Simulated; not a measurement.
**BNH₃+ (singlet): correlated methods under varied settings**

Aim: run BNH₃+ (singlet) at one geometry under a spread of methods and options, and see what each costs and gives.

Program: an electronic-structure code, Gaussian basis. Level of theory: the settings change from run to run. These are calculated values, not measurements.

22 further runs of the same task are left out: 1 for a known fault of the program, 8 that didn't finish, 13 set aside as unsound or not needed.

## Step 1: What is computed

The geometry is a PBE0/def2-TZVP stationary point (not a proven minimum) of the parent state, kept for this charge and spin.

5 atoms, charge 1, spin multiplicity 1.

Atoms are counted from 1 here; the program's logs count them from 0.

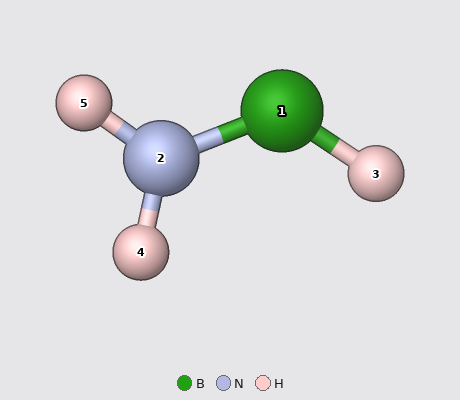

The geometry (boron green, nitrogen light blue, hydrogen pink); atoms are numbered from 1 in the order of the file.

Coordinates:

```xyz
5

B     0.0000   -0.1798    0.7865
N     0.0000    0.0674   -0.5650
H     0.0000    0.6578    1.6392
H     0.0000    0.9957   -0.9652
H     0.0000   -0.6620   -1.2589
```

## Step 2: HF/6-31G*

Contents of in.yaml:

```yaml
crystal:
  periodic: [false, false, false]
  atoms:
    - {symbol: B, position_ang: [0.000000, -0.179775, 0.786527]}
    - {symbol: N, position_ang: [0.000000, 0.067403, -0.564987]}
    - {symbol: H, position_ang: [0.000000, 0.657847, 1.639246]}
    - {symbol: H, position_ang: [0.000000, 0.995722, -0.965199]}
    - {symbol: H, position_ang: [0.000000, -0.661987, -1.258945]}
basis:
  gaussian: {orbitals: "6-31G*"}
total_charge: 1
magnetization: {spin_polarized: false}
hamiltonian: {xc: hf}
output: {orbitals: {seedname: orbitals}}
```

Launch:

```console
$ dft run in.yaml --threads 1 --pin off --events-out ev --progress --plain --max-ram 2393MiB
```

The log of the run:

```text
Functional definition: HF
  name "HF"
  cite "Fock, Z. Phys. 61, 126 (1930) doi:10.1007/BF01340294"
  parent pbe
  exchange = exact_x
  correlation = 0
373 factors; integrals over basis functions are off by at most 9.1e-4 eV
mean field evaluation 1: about -2186.6114 eV, gradient 5.3e1 eV
mean field evaluation 2: about -2186.6109 eV, gradient 5.3e1 eV
mean field evaluation 4: about -2192.3088 eV, gradient 2.6e0 eV
mean field evaluation 8: about -2192.3446 eV, gradient 7.0e-4 eV
mean field -2192.34462104 eV, -80.5671787986 hartree, gradient 6.6e-6 eV, S^2 0.000000; 0 other end points of the search recorded, 0 dependent functions left out
reference -2192.34462104 eV, -80.5671787986 hartree; 7, 7 occupied and 29, 29 virtual orbitals, 373 factors
Total energy: -2192.34462104 eV, -80.5671787986 hartree
```

Wall time 0.15 s (1 thread of Arm Neoverse V1, shared host).

## Step 3: CASSCF(2,4)/6-31G

Edit in.yaml of step 2 so:

```diff
@@ -9,6 +9,5 @@
 basis:
-  gaussian: {orbitals: "6-31G*"}
+  gaussian: {orbitals: 6-31G}
 total_charge: 1
-magnetization: {spin_polarized: false}
-hamiltonian: {xc: hf}
-output: {orbitals: {seedname: orbitals}}
+hamiltonian: {pseudopotentials: {relativity: scalar}}
+correlation: {active_space: {window: {electrons: 2, orbitals: 4}, states: [{multiplicity: 1, weights: [0.5, 1, 1]}]}}
```

Launched as before.

The log of the run:

```text
Functional definition: HF
  name "HF"
  cite "Fock, Z. Phys. 61, 126 (1930) doi:10.1007/BF01340294"
  parent pbe
  exchange = exact_x
  correlation = 0
565 factors; integrals over basis functions are off by at most 2.3e-7 eV
mean field evaluation 1: about -2186.8625 eV, gradient 5.2e1 eV
mean field evaluation 2: about -2186.8617 eV, gradient 5.2e1 eV
mean field evaluation 4: about -2192.5608 eV, gradient 2.3e0 eV
mean field evaluation 8: about -2192.5901 eV, gradient 4.2e-4 eV
mean field -2192.59009818 eV, -80.5761999173 hartree, gradient 2.6e-6 eV, S^2 0.000000; 0 other end points of the search recorded, 0 dependent functions left out
reference -2192.59009818 eV, -80.5761999173 hartree; 7, 7 occupied and 17, 17 virtual orbitals, 565 factors
state -2192.99355225 eV, -80.5910265808 hartree
state -2189.87085100 eV, -80.4762694266 hartree
state -2183.97504931 eV, -80.2596027108 hartree
Total energy: -2188.13707058 eV, -80.4125541711 hartree
Relativity: scalar
```

It took 0.54 s on 1 thread of Arm Neoverse V1, shared host.

From the report: 16 determinants; active occupations (of the averaged states) 1.25, 0.40, 0.34, 0.01.

## Step 4: CCSDT(Q) on UHF/STO-3G

Edit in.yaml of step 3 so:

```diff
@@ -9,5 +9,6 @@
 basis:
-  gaussian: {orbitals: 6-31G}
+  gaussian: {orbitals: STO-3G}
 total_charge: 1
-hamiltonian: {pseudopotentials: {relativity: scalar}}
-correlation: {active_space: {window: {electrons: 2, orbitals: 4}, states: [{multiplicity: 1, weights: [0.5, 1, 1]}]}}
+magnetization: {spin_polarized: true, initial_magnetization: 0}
+correlation: {method: ccsdt_q, electrons: outside_noble_gas, diis_vectors: 2}
+output: {forces: true}
```

Same command.

The log of the run (excerpt; [...] marks lines left out):

```text
Functional definition: HF
  name "HF"
  cite "Fock, Z. Phys. 61, 126 (1930) doi:10.1007/BF01340294"
  parent pbe
[...]
207 factors; integrals over basis functions are off by at most 2.0e-8 eV
[...]
mean field -2165.50435333 eV, -79.5808171534 hartree, gradient 9.7e-7 eV, S^2 0.000000; 4 other end points of the search recorded, 0 dependent functions left out
determinant -2165.50435333 eV, -79.5808171534 hartree, with singles and doubles -2168.82268441 eV, -79.7027635713 hartree
determinant -2163.43796484 eV, -79.5048787768 hartree, with singles and doubles -2165.53713048 eV, -79.5820216915 hartree
2 core orbitals not correlated: weight in the atoms' cores, before any rotation towards them, 1.000 or more for the frozen orbitals, at most 0.000 for the correlated occupied ones
reference -2165.50435333 eV, -79.5808171534 hartree; 5, 5 occupied and 6, 6 virtual orbitals, 207 factors
second order -2.62798543 eV of doubles, -0.00000000 eV of singles
cycle   1  -2.97291452 eV  change   -3.4e-1 eV  update   9.4e-2
[...]
cycle  19  -3.43479965 eV  change   -4.0e-7 eV  update   3.9e-7
perturbative correction 0.00594665 eV, 0.0002185354 hartree
[...]
Total energy: -2168.93320633 eV, -79.7068251768 hartree
Atom 0 at     0.000000    -0.179775     0.786527 Å, force    -0.000000     3.681168    -2.562308 eV/Å
Atom 1 at     0.000000     0.067403    -0.564987 Å, force    -0.000000    -3.183228     3.950370 eV/Å
Atom 2 at     0.000000     0.657847     1.639246 Å, force     0.000000    -1.205033     1.520950 eV/Å
Atom 3 at     0.000000     0.995722    -0.965199 Å, force    -0.000000     2.696747    -0.622997 eV/Å
Atom 4 at     0.000000    -0.661987    -1.258945 Å, force     0.000000    -1.989654    -2.286016 eV/Å
Dipole moment:     0.000000    -0.202003     0.039793 e Å
```

Run time: 5.5 s. Hardware: 1 thread of Arm Neoverse V1, shared host.

From the report: ⟨S²⟩ of the determinant 0.000 (pure singlet: 0.00); correlation -3.4289 eV; T1 0.025; largest double amplitude 0.15.

## Step 5: CCSDT(Q)/B on RHF/cc-pVDZ

Edit in.yaml of step 4 so:

```diff
@@ -9,6 +9,5 @@
 basis:
-  gaussian: {orbitals: STO-3G}
+  gaussian: {orbitals: cc-pVDZ}
 total_charge: 1
-magnetization: {spin_polarized: true, initial_magnetization: 0}
-correlation: {method: ccsdt_q, electrons: outside_noble_gas, diis_vectors: 2}
-output: {forces: true}
+magnetization: {spin_polarized: false}
+correlation: {method: ccsdt_q_b, electrons: valence}
```

The command is unchanged.

The log of the run (excerpt; [...] marks lines left out):

```text
Functional definition: HF
  name "HF"
  cite "Fock, Z. Phys. 61, 126 (1930) doi:10.1007/BF01340294"
  parent pbe
[...]
804 factors; integrals over basis functions are off by at most 2.1e-7 eV
[...]
mean field -2192.63557415 eV, -80.5778711282 hartree, gradient 1.3e-6 eV, S^2 0.000000; 0 other end points of the search recorded, 0 dependent functions left out
2 core orbitals not correlated: weight in the atoms' cores, before any rotation towards them, 1.000 or more for the frozen orbitals, at most 0.000 for the correlated occupied ones
reference -2192.63557415 eV, -80.5778711282 hartree; 5, 5 occupied and 36, 36 virtual orbitals, 804 factors
second order -6.37753061 eV of doubles, -0.00000000 eV of singles
cycle   1  -6.72672395 eV  change   -3.5e-1 eV  update   7.7e-2
[...]
cycle  15  -7.20875548 eV  change   -3.6e-7 eV  update   3.0e-7
perturbative correction -0.01373342 eV, -0.0005046939 hartree
Total energy: -2199.85806304 eV, -80.8432926995 hartree
```

Run time: 7 s. Hardware: 1 thread of Arm Neoverse V1, shared host.

From the report: correlation -7.2225 eV; T1 0.018; largest double amplitude 0.10.

## Step 6: All runs side by side

Where basis and cores are those of an earlier RCCSDT(Q)/cc-pVDZ run (-2199.8600 eV), and the state is the same kind, the miss against it is given.

| level | correlated | functions | energy (eV) | from RCCSDT(Q) (meV) | time |
| --- | --- | --- | --- | --- | --- |
| HF/6-31G* |  | 36 | -2192.3446 |  | 0.15 s |
| CASSCF(2,4)/6-31G (mean of several states, relativity set) |  | 24 | -2188.1371 |  | 0.54 s |
| CCSDT(Q) on UHF/STO-3G | outside noble gas | 13 | -2168.9332 |  | 5.5 s |
| CCSDT(Q)/B on RHF/cc-pVDZ | valence | 43 | -2199.8581 | 2.0 | 7 s |

## Step 7: Summary of results

```
quantity                           value
    runs                               4
quickest               HF/6-31G*, 0.15 s
 slowest  CCSDT(Q)/B on RHF/cc-pVDZ, 7 s
```

What this shows: Total energies in different bases, with other cores or another treatment of relativity can't be set against each other. CCSDT(Q)/B on RHF/cc-pVDZ took 47 times as long as HF/6-31G*; the jobs differ in more than the method.
